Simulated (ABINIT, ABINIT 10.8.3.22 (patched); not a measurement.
# A GW run on LiHF2 (C2/m) in ABINIT, with inputs changed

What do changed inputs do to GW on LiHF2 (C2/m)?

Main program and level: ABINIT 10.8.3.22 (patched build); PBEsol and many-body steps on it, plane waves.

## 1. The structure

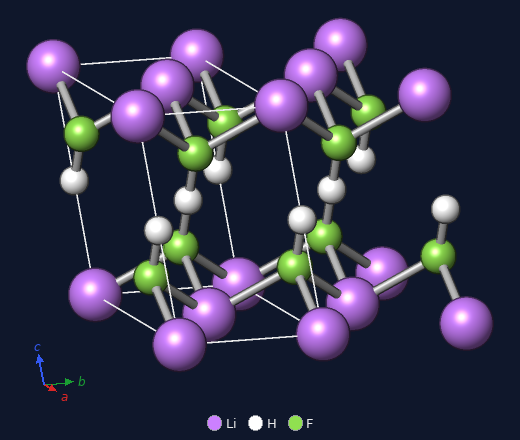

Start, viewed slightly off an axis; lithium purple, hydrogen white, fluorine green. 1×2×1 cells are drawn. This picture shows the conventional cell, with its axes. Some periodic images of atoms are drawn too.

The cell and positions are those that the Materials Project relaxed with its own functionals (PBE, PBE+U or r2SCAN), kept fixed.

## 2. Screening, 4×4×2 mesh, 33 bands, screening to 122.5 eV

This step: ABINIT 10.8.3.22 (patched build); RPA screening on PBEsol, plane waves, norm-conserving pseudopotentials.

The RPA dielectric matrix is built and inverted for each q.

Input file run.abi:

```
acell 3*1.0 Angstrom
rprim 
  2.547496000000 -1.534899000000 0.000000000000
  2.547496000000 1.534899000000 0.000000000000
  -2.526944000000 -0.000000000000 4.201520000000
ntypat 3
znucl 3 1 9
natom 4
typat 1 2 3 3
xred 
  0.000000000000 0.000000000000 0.000000000000
  0.000000000000 0.000000000000 0.500000000000
  0.209803000000 0.209803000000 0.750702000000
  0.790197000000 0.790197000000 0.249298000000
pp_dirpath "pseudos"
pseudos "Li.upf, H.upf, F.upf"
ecut 36
ngkpt 4 4 2
nshiftk 1
shiftk 0 0 0
kptopt 1
chksymbreak 0
istwfk *1
occopt 1
irdwfk 1
optdriver 3
nband 33
ecuteps 4.5
inclvkb 2
awtr 1
symchi 1
indata_prefix "in"
outdata_prefix "out"
tmpdata_prefix "tmp"
```

Started as:

```sh
$ abinit run.abi > log
```

What it wrote:

```text
.Version 10.8.3.22 of ABINIT. v10.8.2 released Aug 2026.

 Symmetries : space group C2/m (# 12); Bravais mC (1-face-center monocl.)
[... echo of the input left out ...]
== DATASET  1 ==================================================================
-   mpi_nproc: 1, omp_nthreads: -1 (-1 if OMP is not activated)

--- !DatasetInfo
iteration_state: {dtset: 1, }
dimensions: {natom: 4, nkpt: 14, mband: 33, nsppol: 1, nspinor: 1, nspden: 1, mpw: 2327, }
cutoff_energies: {ecut:  36.0, pawecutdg:  -1.0, }
electrons: {nelect:   1.80000000E+01, charge:   0.00000000E+00, occopt:   1.00000000E+00, tsmear:   1.00000000E-02, }

 SCREENING: Calculation of the susceptibility and dielectric matrices

 Based on a program developped by R.W. Godby, V. Olevano, G. Onida, and L. Reining.
 Incorporated in ABINIT by V. Olevano, G.-M. Rignanese, and M. Torrent.
.Using double precision arithmetic ; gwpc =  8

[... cell and pseudopotentials left out ...]
--------------------------------------------------------------------------------

 ==== K-mesh for the wavefunctions ====
 Number of points in the irreducible wedge :    14
[... list of points left out ...]
 Together with  4 symmetry operations and time-reversal symmetry
 yields    32 points in the full Brillouin Zone.

 ==== Q-mesh for the screening function ====
 Number of points in the irreducible wedge :    14
[... list of points left out ...]
 Together with  4 symmetry operations and time-reversal symmetry
 yields    32 points in the full Brillouin Zone.

 setmesh: FFT mesh size selected  =    20x   20x   30
          total number of points  =        12000

 vcoul_init : cutoff-mode = AUXILIARY_FUNCTION
 q-points for optical limit:   1
     1)      0.000010    0.000020    0.000030

- screening: taking advantage of time-reversal symmetry
- Maximum band index for partially occupied states nbvw = 9
- Remaining bands to be divided among processors   nbcw = 24
- Number of bands treated by each node ~24

 Number of electrons calculated from density =   18.0000; Expected =   18.0000
 average of density, n =  0.081179
 r_s =    1.4327
 omega_plasma =   27.4839 [eV]

 calculating chi0 at frequencies [eV] :
  1    0.000000E+00    0.000000E+00
  2    0.000000E+00    2.748392E+01

--------------------------------------------------------------------------------
  q-point number  1        q = ( 0.000000, 0.000000, 0.000000) [r.l.u.]
--------------------------------------------------------------------------------
[... chi0 elements left out ...]
 For q-point:  0.000010 0.000020 0.000030
  dielectric constant =   2.0545
  dielectric constant without local fields =   2.1514

  Average fulfillment of the sum rule on Im[epsilon] for q-point    1 :     33.03  [%]
[... wings left out ...]
  q-point number  2        q = ( 0.250000, 0.000000, 0.000000) [r.l.u.]
--------------------------------------------------------------------------------
[... chi0 elements left out ...]
  Average fulfillment of the sum rule on Im[epsilon] for q-point    2 :     46.47  [%]

 [... 12 further q-points ...]
```

It took 12 s on 1 MPI rank of Arm Neoverse V2, shared host; peak memory 0.18 GiB.

This step gave:

```yaml
eps_infinity_with_local_fields_on_this_mesh_along_the_program_s_q_direction: 2.054
the_same_without_local_fields: 2.151
plasma_frequency: 27.48 eV
plane_waves_in_the_screening_matrix: 105
```

Local fields lower ε∞ by 5 %. On a Γ-centred mesh this coarse the value itself is usually too large, while a short band sum pulls it down.

## 3. Base

The self-energy is evaluated for the states that the input lists, and the levels follow from it, in one-shot runs by the linearised quasiparticle equation.

This step: G0W0 on PBEsol, plane waves, norm-conserving pseudopotentials.

Changes to run.abi since step 2:

```diff
@@ -25,8 +25,17 @@
 irdwfk 1
-optdriver 3
+optdriver 4
 nband 33
+gwcalctyp 0
+ecutsigx 36
+symsigma 1
+nkptgw 2
+kptgw 
+  0.0000000000 0.0000000000 0.5000000000
+  0.0000000000 0.0000000000 0.0000000000
+bdgw 
+  8 11
+  8 11
 ecuteps 4.5
-inclvkb 2
-awtr 1
-symchi 1
+irdscr 1
+ppmodel 1
 indata_prefix "in"
```

Started as:

```sh
$ abinit run.abi > log
```

What it wrote:

```text
.Version 10.8.3.22 of ABINIT. v10.8.2 released Aug 2026.

 Symmetries : space group C2/m (# 12); Bravais mC (1-face-center monocl.)
[... echo of the input left out ...]
== DATASET  1 ==================================================================
-   mpi_nproc: 1, omp_nthreads: -1 (-1 if OMP is not activated)

--- !DatasetInfo
iteration_state: {dtset: 1, }
dimensions: {natom: 4, nkpt: 14, mband: 33, nsppol: 1, nspinor: 1, nspden: 1, mpw: 2327, }
cutoff_energies: {ecut:  36.0, pawecutdg:  -1.0, }
electrons: {nelect:   1.80000000E+01, charge:   0.00000000E+00, occopt:   1.00000000E+00, tsmear:   1.00000000E-02, }

 SIGMA: Calculation of the GW corrections

 Based on a program developped by R.W. Godby, V. Olevano, G. Onida, and L. Reining.
 Incorporated in ABINIT by V. Olevano, G.-M. Rignanese, and M. Torrent.
.Using double precision arithmetic ; gwpc =  8

[... cell and pseudopotentials left out ...]
--------------------------------------------------------------------------------

 ==== K-mesh for the wavefunctions ====
 Number of points in the irreducible wedge :    14
[... list of points left out ...]
 Together with  4 symmetry operations and time-reversal symmetry
 yields    32 points in the full Brillouin Zone.

 ==== Q-mesh for screening function ====
 Number of points in the irreducible wedge :    14
[... list of points left out ...]
 Together with  4 symmetry operations and time-reversal symmetry
 yields    32 points in the full Brillouin Zone.

 vcoul_init : cutoff-mode = AUXILIARY_FUNCTION
 q-points for optical limit:   1
     1)      0.000010    0.000020    0.000030
 setmesh: FFT mesh size selected  =    27x   27x   45
          total number of points  =        32805

 Number of electrons calculated from density =   18.0000; Expected =   18.0000
 average of density, n =  0.081179
 r_s =    1.4327
 omega_plasma =   27.4839 [eV]

 === KS Band Gaps ===
  >>>> For spin  1
   Minimum direct gap =   8.5313 [eV], located at k-point      :   0.0000  0.0000  0.0000
   Fundamental gap    =   8.4081 [eV], Top of valence bands at :   0.0000  0.0000  0.5000
                                       Bottom of conduction at :   0.0000  0.0000  0.0000
 SIGMA fundamental parameters:
 PLASMON POLE MODEL  1
 number of plane-waves for SigmaX                 2327
 number of plane-waves for SigmaC and W            105
 number of plane-waves for wavefunctions          2327
 number of bands                                    33
 number of independent spin polarizations            1
 number of spinorial components                      1
 number of k-points in IBZ                          14
 number of q-points in IBZ                          14
 number of symmetry operations                       4
 number of k-points in BZ                           32
 number of q-points in BZ                           32
 number of frequencies for dSigma/dE                 9
 frequency step for dSigma/dE [eV]                0.25
 number of omega for Sigma on real axis              0
 max omega for Sigma on real axis  [eV]           0.00
 zcut for avoiding poles [eV]                     0.10

 EPSILON^-1 parameters (SCR file):
 dimension of the eps^-1 matrix on file            105
 dimension of the eps^-1 matrix used               105
 number of plane-waves for wavefunctions          2327
 number of bands                                    33
 number of q-points in IBZ                          14
 number of frequencies                               2
 number of real frequencies                          1
 number of imag frequencies                          1

 matrix elements of self-energy operator (all in [eV])

 Perturbative Calculation

--- !SelfEnergy_ee
iteration_state: {dtset: 1, }
kpoint     : [   0.000,    0.000,    0.500, ]
spin       : 1
KS_gap     :    9.591
QP_gap     :   14.043
Delta_QP_KS:    4.452
data: !SigmaeeData |
     Band     E0 <VxcDFT>   SigX SigC(E0)      Z dSigC/dE  Sig(E)    E-E0       E
        8  -2.711 -22.449 -30.373   4.952   0.832  -0.202 -24.922  -2.472  -5.184
        9  -2.601 -22.716 -30.636   4.979   0.832  -0.203 -25.162  -2.446  -5.046
       10   6.990 -10.436  -5.691  -2.507   0.897  -0.115  -8.429   2.007   8.997
       11   9.683 -11.936  -6.668  -2.669   0.890  -0.123  -9.622   2.314  11.997

--- !SelfEnergy_ee
iteration_state: {dtset: 1, }
kpoint     : [   0.000,    0.000,    0.000, ]
spin       : 1
KS_gap     :    8.531
QP_gap     :   12.587
Delta_QP_KS:    4.056
data: !SigmaeeData |
     Band     E0 <VxcDFT>   SigX SigC(E0)      Z dSigC/dE  Sig(E)    E-E0       E
        8  -2.809 -22.503 -30.483   4.979   0.831  -0.203 -24.997  -2.494  -5.303
        9  -2.724 -23.300 -30.563   4.668   0.836  -0.197 -25.469  -2.169  -4.892
       10   5.807 -10.780  -6.129  -2.550   0.898  -0.113  -8.893   1.887   7.695
       11  10.146  -8.563  -3.435  -2.800   0.903  -0.108  -6.462   2.101  12.247

== END DATASET(S) ==============================================================
================================================================================

 -outvars: echo values of variables after computation  --------
           etotal      0.0000000000E+00
            nband          33
             nkpt          14
          spgroup          12
 [... the other variables as echoed above ...]

 Calculation completed.
```

Wall time 3.7 s (1 MPI rank); peak memory 0.19 GiB.

This step gave:

```
G0W0 gap on the points computed              : 12.59 eV
starting gap on the mesh                     : 8.408 eV
k of the valence top                         : 0, 0, 0
k of the conduction bottom                   : 0, 0, 0
Z at the valence top                         : 0.836
Z at the conduction bottom                   : 0.898
least direct G0W0 gap on the computed points : 12.59 eV
```

The gap on the mesh goes from 8.41 eV to 12.59 eV, a correction of +4.18 eV.

## 4. Coulomb singularity

Changes to run.abi since step 3:

```diff
@@ -40,2 +40,3 @@
 ppmodel 1
+gw_icutcoul 0
 indata_prefix "in"
```

Started as:

```sh
$ abinit run.abi > log
```

What it wrote:

```text
.Version 10.8.3.22 of ABINIT. v10.8.2 released Aug 2026.

 Symmetries : space group C2/m (# 12); Bravais mC (1-face-center monocl.)
[... echo of the input left out ...]
== DATASET  1 ==================================================================
-   mpi_nproc: 1, omp_nthreads: -1 (-1 if OMP is not activated)

--- !DatasetInfo
iteration_state: {dtset: 1, }
dimensions: {natom: 4, nkpt: 14, mband: 33, nsppol: 1, nspinor: 1, nspden: 1, mpw: 2327, }
cutoff_energies: {ecut:  36.0, pawecutdg:  -1.0, }
electrons: {nelect:   1.80000000E+01, charge:   0.00000000E+00, occopt:   1.00000000E+00, tsmear:   1.00000000E-02, }

 SIGMA: Calculation of the GW corrections

 Based on a program developped by R.W. Godby, V. Olevano, G. Onida, and L. Reining.
 Incorporated in ABINIT by V. Olevano, G.-M. Rignanese, and M. Torrent.
.Using double precision arithmetic ; gwpc =  8

[... cell and pseudopotentials left out ...]
--------------------------------------------------------------------------------

 ==== K-mesh for the wavefunctions ====
 Number of points in the irreducible wedge :    14
[... list of points left out ...]
 Together with  4 symmetry operations and time-reversal symmetry
 yields    32 points in the full Brillouin Zone.

 ==== Q-mesh for screening function ====
 Number of points in the irreducible wedge :    14
[... list of points left out ...]
 Together with  4 symmetry operations and time-reversal symmetry
 yields    32 points in the full Brillouin Zone.

 === Spherical cutoff ===

  Cutoff radius .........    11.9205 [Bohr]
  Volume of the sphere ..    7095.39 [Bohr^3]
 q-points for optical limit:   1
     1)      0.000010    0.000020    0.000030
 setmesh: FFT mesh size selected  =    27x   27x   45
          total number of points  =        32805

[...]
number of omega for Sigma on real axis              0
 max omega for Sigma on real axis  [eV]           0.00
 zcut for avoiding poles [eV]                     0.10

 EPSILON^-1 parameters (SCR file):
 dimension of the eps^-1 matrix on file            105
 dimension of the eps^-1 matrix used               105
 number of plane-waves for wavefunctions          2327
 number of bands                                    33
 number of q-points in IBZ                          14
 number of frequencies                               2
 number of real frequencies                          1
 number of imag frequencies                          1

 matrix elements of self-energy operator (all in [eV])

 Perturbative Calculation

--- !SelfEnergy_ee
iteration_state: {dtset: 1, }
kpoint     : [   0.000,    0.000,    0.500, ]
spin       : 1
KS_gap     :    9.591
QP_gap     :   14.369
Delta_QP_KS:    4.778
data: !SigmaeeData |
     Band     E0 <VxcDFT>   SigX SigC(E0)      Z dSigC/dE  Sig(E)    E-E0       E
        8  -2.711 -22.449 -30.623   4.694   0.840  -0.191 -25.371  -2.922  -5.633
        9  -2.601 -22.716 -30.900   4.725   0.839  -0.191 -25.619  -2.903  -5.504
       10   6.990 -10.436  -5.722  -2.624   0.897  -0.115  -8.561   1.874   8.865
[...]
--- !SelfEnergy_ee
iteration_state: {dtset: 1, }
kpoint     : [   0.000,    0.000,    0.000, ]
spin       : 1
KS_gap     :    8.531
QP_gap     :   12.879
Delta_QP_KS:    4.347
data: !SigmaeeData |
     Band     E0 <VxcDFT>   SigX SigC(E0)      Z dSigC/dE  Sig(E)    E-E0       E
[...]
10   5.807 -10.780  -6.178  -2.648   0.898  -0.114  -9.025   1.755   7.562
       11  10.146  -8.563  -3.460  -2.889   0.901  -0.110  -6.568   1.995  12.142

== END DATASET(S) ==============================================================
================================================================================

 -outvars: echo values of variables after computation  --------
           etotal      0.0000000000E+00
            nband          33
             nkpt          14
          spgroup          12
 [... the other variables as echoed above ...]

 Calculation completed.
```

Wall time 3.6 s (1 MPI rank); peak memory 0.19 GiB.

Numbers from this step:

- G0W0 gap on the points computed: 12.88 eV
- starting gap on the mesh: 8.408 eV
- k of the valence top: 0, 0, 0
- k of the conduction bottom: 0, 0, 0
- Z at the valence top: 0.843
- Z at the conduction bottom: 0.898
- least direct G0W0 gap on the computed points: 12.88 eV

Against G0W0 in ABINIT (4×4×2 mesh, 33 bands, screening to 122.5 eV, Godby-Needs plasmon pole), the gap moves by +0.291 eV.

## 5. Side by side

Times are wall times on 1 MPI rank of Arm Neoverse V2, shared host, good to a factor of about two. A run's time includes the screening step that it read.

```csv
run,mesh,bands,screening cutoff (eV),DFT gap (eV),gap on the mesh (eV),direct (eV),ε∞ used,time
base,4×4×2,33,122.5,8.408,12.587,12.587,2.05,16 s
Coulomb singularity,4×4×2,33,122.5,8.408,12.878,12.878,2.05,15 s
```

## 6. Outcome

| Item | Value |
| --- | --- |
| base | 12.587 eV |
| Coulomb singularity | 12.878 eV |
| known limits | not at the basis limit; coarse k mesh |

What this shows: Coulomb singularity: +0.291 eV against base (keys changed: gw_icutcoul). Bands and cutoff are finite, so the gap is not at the basis limit. The miss can reach some tenths of an eV and take either sign; the mesh is an error of its own. In the G0W0 runs levels were corrected at 2 k points alone, so a gap called «on the mesh» is the least over those, and an edge elsewhere would be missed. The 4×4×2 mesh is coarse for this cell, which bears on the long-range parts of exchange and screening.

[Paths, hosts, dates, memory and timing lines, banners, echoed tables and standing remarks are left out of the program output.]

[Logs are printed without paths, hosts, clocks, repeated set-up lines and the standing remarks that a program may print on its own settings, such as how far it seeks lower states.]

[Runs of the session that timed out or met a known fault of the program may be left out.]

[Hosts, paths, dates, database ids (printed as entryN), source tags and the programs' standing remarks are cut or masked in the printed files.]

[G0W0 gaps are taken among the corrected bands and points alone; a level outside them can change the order at an edge.]

[Where the unnamed code stands beside ABINIT at settings called matched, ABINIT's density can come from a denser mesh and the files from another edition; pairs whose starting gaps differed by over 0.03 eV were left out, so agreement reads better than it is.]
